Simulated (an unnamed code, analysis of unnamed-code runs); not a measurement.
# V_O (site 2) in Li3VO4 (Pmn2_1), charge +1

One charge state (+1) of a vacancy in Li3VO4 (Pmn2_1), run in a cell of 128 host atoms with 1 O taken out.

Calculated with the unnamed code; plane-wave PAW DFT, LDA; relaxation and single points of a defect supercell at fixed charge in a uniform background.

## (1) The structure

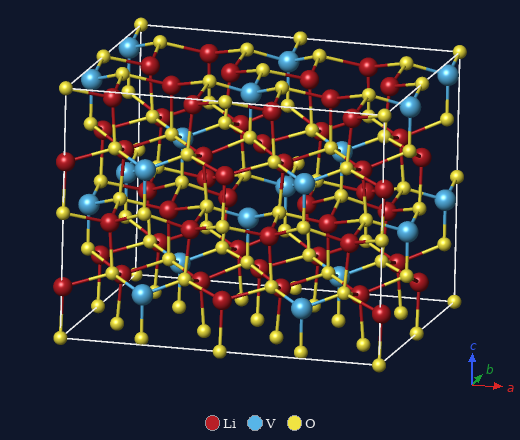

The cell as given, slightly off an axis (lithium red, vanadium blue, oxygen yellow). Bonds to atoms that aren't drawn are left out. Some periodic images of atoms are drawn too.

The cell holds 127 atoms: 48 Li, 16 V and 63 O. Its edges and angles: a = 12.377 Å, b = 10.656 Å, c = 9.629 Å, α = 90.0°, β = 90.0°, γ = 90.0°. It derives from Li3VO4 (space group Pmn2_1). Nearest the centre at fractional (0.250, 0.568, 0.305): V8 at 1.70 Å, Li35 at 1.92 Å, Li34 at 1.92 Å, Li52 at 1.94 Å, O16 at 2.76 Å, O12 at 2.81 Å, O13 at 2.81 Å, Li37 at 2.89 Å. The cell carries charge +1.

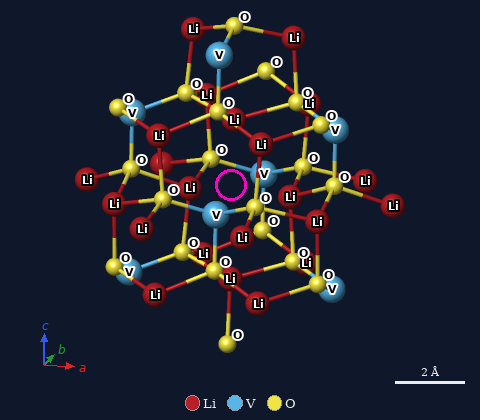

The atoms within 5 Å of the centre. A ring marks the centre wherever it is empty.

Known beforehand: the electronic dielectric constant, (3.25, 3.13, 3.33), and the static one, (6.65, 6.29, 7.70), from a response run on this crystal (DFPT, PBEsol) at that run's own cell.

The cell's shortest repeat is 9.6 Å.

Spin is on, and the cell's moment is fixed at 1 μB.

## (2) Relaxation, LDA

Random displacements of about 0.08 Å break the site symmetry at the start, so that the relaxation can reach a distorted minimum if there is one. Forces are taken at the zone centre alone. The cell holds 1 electron fewer than the neutral one, with a uniform background that keeps it neutral on the whole. The electron count is odd, so at least one spin is unpaired; this run locks the moment at 1 μB.

The input, qp1_M1.relax_smeared/input.yaml:

```yaml
crystal:
  lattice:
    - [6.18849639, 0.0, 0.0]
    - [0.0, 5.3281041, 0.0]
    - [0.0, 0.0, 4.81457782]
  atoms:
    - { symbol: Li, position: [0.247425, 0.66717686, 0.01086476] }
    - { symbol: Li, position: [0.252575, 0.33282314, 0.51086476] }
    - { symbol: Li, position: [0.747425, 0.33282314, 0.51086476] }
    - { symbol: Li, position: [0.752575, 0.66717686, 0.01086476] }
    - { symbol: Li, position: [0.5, 0.16935852, 0.01129038] }
    - { symbol: Li, position: [0.0, 0.83064148, 0.51129038] }
    - { symbol: V, position: [0.0, 0.16893269, 0.00149756] }
    - { symbol: V, position: [0.5, 0.83106731, 0.50149756] }
    - { symbol: O, position: [0.2270665, 0.32074989, 0.11126628] }
    - { symbol: O, position: [0.0, 0.17122012, 0.64871975] }
    - { symbol: O, position: [0.7729335, 0.32074989, 0.11126628] }
    - { symbol: O, position: [0.2729335, 0.67925011, 0.61126628] }
    - { symbol: O, position: [0.7270665, 0.67925011, 0.61126628] }
    - { symbol: O, position: [0.5, 0.13528859, 0.61002623] }
    - { symbol: O, position: [0.0, 0.86471141, 0.11002623] }
    - { symbol: O, position: [0.5, 0.82877988, 0.14871975] }
  supercell: [2, 2, 2]
  defects: [{ vacancy: 45 }]
total_charge: 1
basis:
  ecutwfc: 420
  xc_grid: 2
hamiltonian:
  xc: lda
kpoints:
  mp_grid: { grid: [1, 1, 1] }
magnetization:
  spin_polarized: true
  initial_magnetization: 1
  spin_locking: { lock_magnetization: hard }
scf:
  occupations: { method: fermi_dirac, width: 0.01 }
  max_iter: 100
output:
  forces: true
  charged_corrections: { epsilon: [3.25, 3.13, 3.33], static_epsilon: [6.65, 6.29, 7.7] }
relax:
  f_tol: 0.01
  max_steps: 80
  random_displacement: { amplitude: 0.08, seed: 7 }
checkpoint:
  write: "../qp1_M1.relax_smeared.run"
  compress: false
  write_wavefunctions: true
  write_every: 100000
```

Started as:

```bash
> dft run input.yaml --threads 4 --pin off --max-ram 7536MiB --backend cpu --events-out ev --progress --plain --runs-dir out
```

Numbers of over 12 decimals in the logs are rounded to 6 here.

Log:

```text
[... repeated set-up lines and file paths are left out, and long positions are rounded to six places ...]
Engine: dft, x86_64-unknown-linux-gnu
Pseudopotentials: kind: paw
Pseudopotential: Li, paw, valence charge 3, recommended cutoff 420 eV (normal), Li.paw
Pseudopotential: V, paw, valence charge 13, recommended cutoff 420 eV (normal), V.paw
Pseudopotential: O, paw, valence charge 6, recommended cutoff 420 eV (normal), O.paw
Functional definition: SPW92
  exchange = slater_x
  correlation = pw_c
Crystal: 127 atoms, lattice volume = 1270.007 Å³
Basis set: ecut = 420 eV, 24799 PW (Γ), exchange–correlation on 180×144×144 points (8 copies of the dense FFT grid, shifted against one another)
Bands: 492, of which v1, the nominal top of the filled ones, is band 365 counted from 1 (364 counted from 0)
Symmetry: 1 space group operations
k-points: 1
Non-local potential: Li, projectors of the file, l = 0: 3, l = 1: 2, l = 2: 1
Non-local potential: V, projectors of the file, l = 0: 3, l = 1: 2, l = 2: 3, l = 3: 1
Non-local potential: O, projectors of the file, l = 0: 2, l = 1: 2, l = 2: 1
PAW form: soft (Blöchl's): semilocal exchange-correlation on the pseudo side does not see the compensation charge
PAW frozen core: V, regenerated for the run's functional, and the local potential with it (the file was generated under x = pbe(κ = 0.804, μ = 0.219515), c = pbe(β = 0.066725))
PAW frozen core: O, regenerated for the run's functional, and the local potential with it (the file was generated under x = pbe(κ = 0.804, μ = 0.219515), c = pbe(β = 0.066725))
PAW one-centre angular grid: Li, 110 points (default); XC on 64 Gauss nodes
PAW one-centre angular grid: V, 590 points (default); XC on 64 Gauss nodes
PAW one-centre angular grid: O, 110 points (default); XC on 64 Gauss nodes
Initial density: superposition of atomic densities (chi_scale 0.1, normalization cell, long waves kept (reshape's long-wave potential 0.37 eV rms))
Starting moments: Σ|m| = 1 μB on 127 of 127 sites
Initial wavefunctions: pseudopotential atomic-orbital guess
Functional: x = slater, c = lda
SCF iter   1: F=—  HF=-90598.609752 eV  |F-HF|=—  |Δ(HF+E_count)|=         —  Δρ=5.25e-2 (↑5.25e-2 ↓5.21e-2)  dr2=1.82e2  dr2_m=1.33e-1  M=1.000 μB ∫|m|=1.045 μB  β_m=0.30  ethr=3.10e-3  ⟨swp⟩=5.0  Hψ=3182  notcnv=0  defer=66
preconditioner: auto → Resta (q_TF=auto, 2.487 Å⁻¹)  ε∞=5.2  [insulator: Δε(μ)=0.041 eV  Ē_g=11.475 eV  σ=0.010 eV  W_gap=0.77  n_scr=334 (ndim 8)  ℏωp=23.4 eV  f_vac=0.000  D(μ)=21.27/eV (n_scr^D=106)  ε∞_Penn≈5.2]
spin=Collinear: Resta preconditioning applied to the charge; magnetization (m = ρ↑ − ρ↓) channel mixes plain (no charge-response kernel on spin).
SCF iter   2: F=—  HF=-90580.645840 eV  |F-HF|=—  |Δ(HF+E_count)|=    1.80e1  Δρ=3.02e-2 (↑2.80e-2 ↓3.02e-2)  dr2=4.46e1  dr2_m=1.17e-1  M=1.000 μB ∫|m|=1.081 μB  β_m=0.29  ethr=3.10e-3  ⟨swp⟩=4.0  Hψ=1912  notcnv=0  defer=230
SCF iter   3: F=—  HF=-90574.893958 eV  |F-HF|=—  |Δ(HF+E_count)|=    5.75e0  Δρ=1.66e-2 (↑1.58e-2 ↓1.66e-2)  dr2=1.38e1  dr2_m=1.30e-1  M=1.000 μB ∫|m|=1.081 μB  β_m=0.48  ethr=3.10e-3  ⟨swp⟩=3.0  Hψ=1744  notcnv=0  defer=246
SCF iter   4: F=—  HF=-90572.297681 eV  |F-HF|=—  |Δ(HF+E_count)|=    2.60e0  Δρ=6.87e-3 (↑6.87e-3 ↓6.73e-3)  dr2=2.33e0  dr2_m=5.92e-3  M=1.000 μB ∫|m|=1.133 μB  β_m=0.54  ethr=1.89e-3  ⟨swp⟩=3.0  Hψ=1494  notcnv=0  defer=244
SCF iter   5: F=—  HF=-90572.132581 eV  |F-HF|=—  |Δ(HF+E_count)|=   1.65e-1  Δρ=4.16e-3 (↑4.16e-3 ↓4.15e-3)  dr2=9.84e-1  dr2_m=2.71e-3  M=1.000 μB ∫|m|=1.177 μB  β_m=0.49  ethr=3.19e-4  ⟨swp⟩=2.0  Hψ=1528  notcnv=0  defer=246
SCF iter   6: F=—  HF=-90572.052589 eV  |F-HF|=—  |Δ(HF+E_count)|=   8.00e-2  Δρ=2.18e-3 (↑2.18e-3 ↓1.96e-3)  dr2=2.40e-1  dr2_m=3.55e-3  M=1.000 μB ∫|m|=1.189 μB  β_m=0.51  ethr=1.35e-4  ⟨swp⟩=4.0  Hψ=2047  notcnv=0  defer=244
SCF iter   7: F=—  HF=-90572.043140 eV  |F-HF|=—  |Δ(HF+E_count)|=   9.45e-3  Δρ=9.54e-4 (↑9.54e-4 ↓9.09e-4)  dr2=4.67e-2  dr2_m=7.91e-4  M=1.000 μB ∫|m|=1.189 μB  β_m=0.53  ethr=3.29e-5  ⟨swp⟩=3.5  Hψ=1357  notcnv=0  defer=244
SCF iter   8: F=—  HF=-90572.045847 eV  |F-HF|=—  |Δ(HF+E_count)|=   2.71e-3  Δρ=4.35e-4 (↑4.24e-4 ↓4.35e-4)  dr2=9.86e-3  dr2_m=2.88e-5  M=1.000 μB ∫|m|=1.187 μB  β_m=0.53  ethr=6.41e-6  ⟨swp⟩=3.5  Hψ=1359  notcnv=0  defer=244
SCF iter   9: F=—  HF=-90572.047061 eV  |F-HF|=—  |Δ(HF+E_count)|=   1.21e-3  Δρ=3.02e-4 (↑2.96e-4 ↓3.02e-4)  dr2=5.24e-3  dr2_m=4.93e-6  M=1.000 μB ∫|m|=1.186 μB  β_m=0.49  ethr=1.35e-6  ⟨swp⟩=3.0  Hψ=1353  notcnv=0  defer=244
SCF iter  10: F=—  HF=-90572.046805 eV  |F-HF|=—  |Δ(HF+E_count)|=   2.56e-4  Δρ=1.07e-4 (↑1.01e-4 ↓1.07e-4)  dr2=5.34e-4  dr2_m=2.53e-6  M=1.000 μB ∫|m|=1.185 μB  β_m=0.54  ethr=7.19e-7  ⟨swp⟩=3.0  Hψ=1349  notcnv=0  defer=244
SCF iter  11: F=—  HF=-90572.049560 eV  |F-HF|=—  |Δ(HF+E_count)|=   2.76e-3  Δρ=4.70e-5 (↑4.70e-5 ↓4.26e-5)  dr2=1.20e-4  dr2_m=6.76e-7  M=1.000 μB ∫|m|=1.184 μB  β_m=0.52  ethr=7.32e-8  ⟨swp⟩=2.0  Hψ=1575  notcnv=0  defer=244
SCF iter  12: F=—  HF=-90572.049562 eV  |F-HF|=—  |Δ(HF+E_count)|=   1.54e-6  Δρ=3.56e-5 (↑3.56e-5 ↓3.38e-5)  dr2=7.26e-5  dr2_m=7.84e-7  M=1.000 μB ∫|m|=1.184 μB  β_m=0.48  ethr=1.64e-8  ⟨swp⟩=2.0  Hψ=1469  notcnv=0  defer=244
SCF iter  13: F=—  HF=-90572.049558 eV  |F-HF|=—  |Δ(HF+E_count)|=   3.33e-6  Δρ=1.49e-5 (↑1.49e-5 ↓1.43e-5)  dr2=1.32e-5  dr2_m=1.40e-7  M=1.000 μB ∫|m|=1.184 μB  β_m=0.54  ethr=9.95e-9  ⟨swp⟩=2.5  Hψ=1246  notcnv=0  defer=244
SCF iter  14: F=—  HF=-90572.049559 eV  |F-HF|=—  |Δ(HF+E_count)|=   8.06e-7  Δρ=1.12e-5 (↑1.10e-5 ↓1.12e-5)  dr2=7.64e-6  dr2_m=2.90e-8  M=1.000 μB ∫|m|=1.184 μB  β_m=0.52  ethr=1.81e-9  ⟨swp⟩=2.0  Hψ=1233  notcnv=0  defer=244
SCF iter  15: F=—  HF=-90572.049559 eV  |F-HF|=—  |Δ(HF+E_count)|=   3.96e-8  Δρ=8.12e-6 (↑7.98e-6 ↓8.12e-6)  dr2=3.98e-6  dr2_m=1.52e-9  M=1.000 μB ∫|m|=1.184 μB  β_m=0.41  ethr=1.05e-9  ⟨swp⟩=2.0  Hψ=1336  notcnv=0  defer=244
SCF iter  16: F=-90572.049558 eV  HF=-90572.049559 eV  |F-HF|=1.94e-7  |Δ(HF+E_count)|=   5.17e-7  Δρ=2.47e-6 (↑2.47e-6 ↓2.25e-6)  dr2=3.41e-7  dr2_m=5.83e-9  M=1.000 μB ∫|m|=1.183 μB  ethr=3.43e-10  ⟨swp⟩=3.0  Hψ=1778  notcnv=0
SCF 1 converged in 16 iterations: F = -90572.049558 eV  dr2 = 3.41e-7
  greatest PAW one-centre occupation: 1.000 electrons in one spin orbital (limit 2), on the Li atom at site 81 (counted from 0), in its partial waves of l = 0
relax step   1: F+E_penalty+E_count = -90572.04955845 eV  Δ(F+E_penalty+E_count) = +0.000e0 eV  max|allowed force component| = 8.047e0 eV/Å  Δτ_max = 0.0000 Å  (16 SCF iters, dr2 threshold 2.50e-6 eV, accepted)
[... the SCF cycles and remarks between the steps are left out from here to the last step ...]
relax step   2: F+E_penalty+E_count = -90577.33107422 eV  Δ(F+E_penalty+E_count) = -5.282e0 eV  max|allowed force component| = 3.481e0 eV/Å  Δτ_max = 0.1948 Å  (9 SCF iters, dr2 threshold 1.00e-4 eV, accepted)
relax step   3: F+E_penalty+E_count = -90579.28268773 eV  Δ(F+E_penalty+E_count) = -1.952e0 eV  max|allowed force component| = 5.815e-1 eV/Å  Δτ_max = 0.1949 Å  (8 SCF iters, dr2 threshold 1.00e-4 eV, accepted)
relax step   4: F+E_penalty+E_count = -90579.44984878 eV  Δ(F+E_penalty+E_count) = -1.672e-1 eV  max|allowed force component| = 3.799e-1 eV/Å  Δτ_max = 0.1755 Å  (8 SCF iters, dr2 threshold 2.11e-5 eV, accepted)
relax step   5: F+E_penalty+E_count = -90579.32850523 eV  Δ(F+E_penalty+E_count) = +1.213e-1 eV  max|allowed force component| = 7.977e-1 eV/Å  Δτ_max = 0.2000 Å  (9 SCF iters, dr2 threshold 9.02e-6 eV, rejected (line search))
relax step   6: F+E_penalty+E_count = -90579.47870784 eV  Δ(F+E_penalty+E_count) = -2.886e-2 eV  max|allowed force component| = 3.011e-2 eV/Å  Δτ_max = 0.0534 Å  (12 SCF iters, accepted)
SCF iter   1: F=—  HF=-90579.477227 eV  |F-HF|=—  |Δ(HF+E_count)|=         —  Δρ=1.82e-4 (↑1.77e-4 ↓1.82e-4)  dr2=1.43e-3  dr2_m=6.99e-6  M=1.000 μB ∫|m|=1.179 μB  β_m=0.30  ethr=2.80e-6  ⟨swp⟩=4.0  Hψ=2280  notcnv=0  defer=245
SCF iter   2: F=—  HF=-90579.477115 eV  |F-HF|=—  |Δ(HF+E_count)|=   1.12e-4  Δρ=1.16e-4 (↑1.16e-4 ↓1.16e-4)  dr2=4.85e-4  dr2_m=4.48e-6  M=1.000 μB ∫|m|=1.179 μB  β_m=0.42  ethr=1.96e-7  ⟨swp⟩=1.0  Hψ=1132  notcnv=0  defer=245
SCF iter   3: F=—  HF=-90579.477060 eV  |F-HF|=—  |Δ(HF+E_count)|=   5.44e-5  Δρ=6.94e-5 (↑6.69e-5 ↓6.94e-5)  dr2=2.33e-4  dr2_m=8.69e-7  M=1.000 μB ∫|m|=1.178 μB  β_m=0.48  ethr=6.65e-8  ⟨swp⟩=2.0  Hψ=1371  notcnv=0  defer=245
SCF iter   4: F=—  HF=-90579.476902 eV  |F-HF|=—  |Δ(HF+E_count)|=   1.59e-4  Δρ=2.86e-5 (↑2.86e-5 ↓2.63e-5)  dr2=4.53e-5  dr2_m=8.70e-8  M=1.000 μB ∫|m|=1.178 μB  β_m=0.43  ethr=3.19e-8  ⟨swp⟩=2.0  Hψ=1407  notcnv=0  defer=245
SCF iter   5: F=—  HF=-90579.479528 eV  |F-HF|=—  |Δ(HF+E_count)|=   2.63e-3  Δρ=1.03e-5 (↑1.03e-5 ↓1.03e-5)  dr2=4.27e-6  dr2_m=3.49e-8  M=1.000 μB ∫|m|=1.178 μB  β_m=0.66  ethr=6.21e-9  ⟨swp⟩=2.0  Hψ=1432  notcnv=0  defer=245
SCF iter   6: F=—  HF=-90579.479528 eV  |F-HF|=—  |Δ(HF+E_count)|=   3.19e-7  Δρ=9.14e-6 (↑9.14e-6 ↓8.36e-6)  dr2=4.40e-6  dr2_m=4.95e-9  M=1.000 μB ∫|m|=1.178 μB  β_m=0.66  ethr=5.86e-10  ⟨swp⟩=2.0  Hψ=1428  notcnv=0  defer=245
SCF iter   7: F=—  HF=-90579.479528 eV  |F-HF|=—  |Δ(HF+E_count)|=   4.83e-7  Δρ=2.65e-6 (↑2.65e-6 ↓2.31e-6)  dr2=3.29e-7  dr2_m=2.98e-9  M=1.000 μB ∫|m|=1.178 μB  β_m=0.68  ethr=5.86e-10  ⟨swp⟩=2.0  Hψ=1403  notcnv=0  defer=245
SCF iter   8: F=-90579.479528 eV  HF=-90579.479528 eV  |F-HF|=3.53e-8  |Δ(HF+E_count)|=   9.66e-9  Δρ=1.10e-6 (↑1.10e-6 ↓1.10e-6)  dr2=6.55e-8  dr2_m=1.73e-10  M=1.000 μB ∫|m|=1.178 μB  ethr=1.37e-11  ⟨swp⟩=3.0  Hψ=2348  notcnv=0
SCF 7 converged in 8 iterations: F = -90579.479528 eV  dr2 = 6.55e-8
relax step   7: F+E_penalty+E_count = -90579.47952752 eV  Δ(F+E_penalty+E_count) = -8.197e-4 eV  max|allowed force component| = 5.969e-3 eV/Å  Δτ_max = 0.0155 Å  (8 SCF iters, accepted)
NSCF: frozen V_eff on 1 k-points
the band table was solved once a step of the walk had ended and its energy, with any forces and stress, was formed, with the checks that follow a solve (3517 applications of the Hamiltonian). They found nothing against the state; [...]
SCF converged after 8 iterations
Stability checked in part: among states of this total moment the steps that led to this state did not find it unstable. No probe was made; neither looks for a lower state of another moment (fixed_total_moment; see scf.lower_state_search)
Magnetization: 1.0000 μB (365.0000 up, 364.0000 down)
Absolute magnetization: 1.1788 μB (∫|ρ↑−ρ↓|, with the PAW one-centre terms)
Spin contamination: 0.0051 ħ² per cell (⟨S²⟩ above its minimum at these occupations)
Per-site moments (μB) at R_I (Å): [(-9.999571337579766e-5, 0.783913), (-8.250093964135785e-5, 0.774485), (-8.287881093789479e-5, 0.774554), [... 124 left out ...]
Free energy (F): -90579.479528 eV
Harris-Foulkes:  -90579.479528 eV  (|F-HF|=3.53e-8)
Internal energy: -90579.479528 eV  (E = F + TS)
E sigma→0 (E₀):  -90579.479528 eV
Fermi energy:    5.560357 (↑ 5.798975, ↓ 4.678929) eV
--- Per-component energies (eV) ---
  E_band       = -9626.292720
  E_kinetic    = 17494.319678
  E_local      = -56897.095641  (includes V_loc(G=0)·N_el)
  E_nonlocal   = 839.543766
  E_hartree    = 22065.576750
  E_xc         = -7168.775042
  E_vxc        = -9205.689650  (∫ρ·V_xc dr)
  E_paw        = -27110.630409  (= ΣΔE_a)
  E_vpaw       = -5988.690436  (= ΣTr[D̂ρ^β])
  E_aug_tail   = 0.160908  (compensation charges beyond the density's cutoff)
  E_ewald      = -39814.223989
  E_core_change = 11.644450  (= ΣΔE_core)
  E_smearing   = -0.000000  (= −TS)
  E_closure    = -0.000000  (closes the sum)
  E_deformation_potential = 15.779719  (in the stress; not in F)
  Σ components = -90579.479528   (vs F -90579.479528, Δ=0.00e0)
--- Forces (eV/Å), atoms counted from 1 ---
  atom   1  Li     0.00186697     0.00253054    -0.00049693
  atom   2  Li    -0.00109234     0.00046764    -0.00095387
  [... 5 atoms left out ...]
  atom   8  V      0.00077154     0.00344800    -0.00350314
  [... 3 atoms left out ...]
  atom  12  O     -0.00102554    -0.00093655     0.00344800
  atom  13  O      0.00083555    -0.00159562     0.00233826
  [... 2 atoms left out ...]
  atom  16  O      0.00090324     0.00040787    -0.00370058
  [... 15 atoms left out ...]
  atom  32  O      0.00093012     0.00089467     0.00480306
  [... 1 atom left out ...]
  atom  34  Li    -0.00069155     0.00125042     0.00319061
  atom  35  Li     0.00282188     0.00176830     0.00214092
  [... 1 atom left out ...]
  atom  37  Li     0.00061728    -0.00396316     0.00029318
  [... 5 atoms left out ...]
  atom  43  O     -0.00078390     0.00251898     0.00040839
  [... 8 atoms left out ...]
  atom  52  Li    -0.00001896    -0.00007860    -0.00392074
  [... 75 atoms left out ...]
  max |Σ_I F_I| component: 1.68e-5 eV/Å
--- Charged-cell corrections in eV (Makov–Payne, q = +1.000 e, ε = [6.650, 6.290, 7.700]) ---
  F (periodic)     = -90579.479528  (uncorrected; the corrections below are reported, never added to it)
  E_corr1          = +0.267545  (monopole, q²α_M/2ε̄L, of the cell on which ε is isotropic)
  F Makov-Payne    = -90579.211983  (F + E_corr1; no measured alignment; for a localised charge, not one spread in a band: unchecked)
  no potential alignment in this run, which stands beside a crystal: run the host's input off dft write-host-input, and read the two finished runs by dft place-levels (neither reads a slab, a wire or a sheet, whose cell leaves a vacuum)
--- Band table (eV) ---
  k-point 0 ↑: bands = ["-59.5542", "-59.3656", "-59.2610", "-59.2549", [... 484 left out ...] "14.2465", "14.2496", "14.2845", "14.3363"]
  k-point 0 ↓: bands = ["-59.3616", "-59.2592", "-59.2538", "-59.2534", [... 484 left out ...] "14.2478", "14.2604", "14.2885", "14.3403"]
--- Relaxed structure (7 steps of the walk, 6 accepted, 0 SCFs on fresh bases) ---
  F+E_penalty+E_count = -90579.47952752 eV   max|allowed force component| = 5.969e-3 eV/Å
  atoms:
    - { symbol: Li, position: [0.121933, 0.332600, 0.002374] }
    - { symbol: Li, position: [0.124115, 0.163331, 0.255164] }
    [... 5 atoms left out ...]
    - { symbol: V, position: [0.250109, 0.400476, 0.246450] }
    [... 3 atoms left out ...]
    - { symbol: O, position: [0.134416, 0.339038, 0.307209] }
    - { symbol: O, position: [0.365823, 0.339089, 0.307214] }
    [... 2 atoms left out ...]
    - { symbol: O, position: [0.250104, 0.418691, 0.073519] }
    [... 15 atoms left out ...]
    - { symbol: O, position: [0.250127, 0.411826, 0.570763] }
    [... 1 atom left out ...]
    - { symbol: Li, position: [0.104901, 0.683571, 0.243987] }
    - { symbol: Li, position: [0.395264, 0.683481, 0.244068] }
    [... 1 atom left out ...]
    - { symbol: Li, position: [0.250133, 0.588720, -0.005706] }
    [... 5 atoms left out ...]
    - { symbol: O, position: [0.385247, 0.659581, 0.053234] }
    [... 8 atoms left out ...]
    - { symbol: Li, position: [0.250141, 0.590654, 0.562766] }
    [... 75 atoms left out ...]
```

The job ended after 2 min (4 threads of Intel Xeon 6975P-C (Granite Rapids), shared host; peak memory 3.6 GiB; 7.6 min of CPU time).

(Continued in part 2 of 2.)

[Logs are printed without paths, hosts, clocks, repeated set-up lines and the standing remarks that a program may print on its own settings, such as how far it seeks lower states.]

[Hosts, paths, dates, database ids (printed as entryN), source tags and the programs' standing remarks are cut or masked in the printed files.]

[A defect's name tells the site on which it was built; relaxed atoms can leave that site.]

[For some hosts the program warned that the k-mesh of the response run may be too coarse for force constants and the static dielectric constant; such warnings are not shown here.]
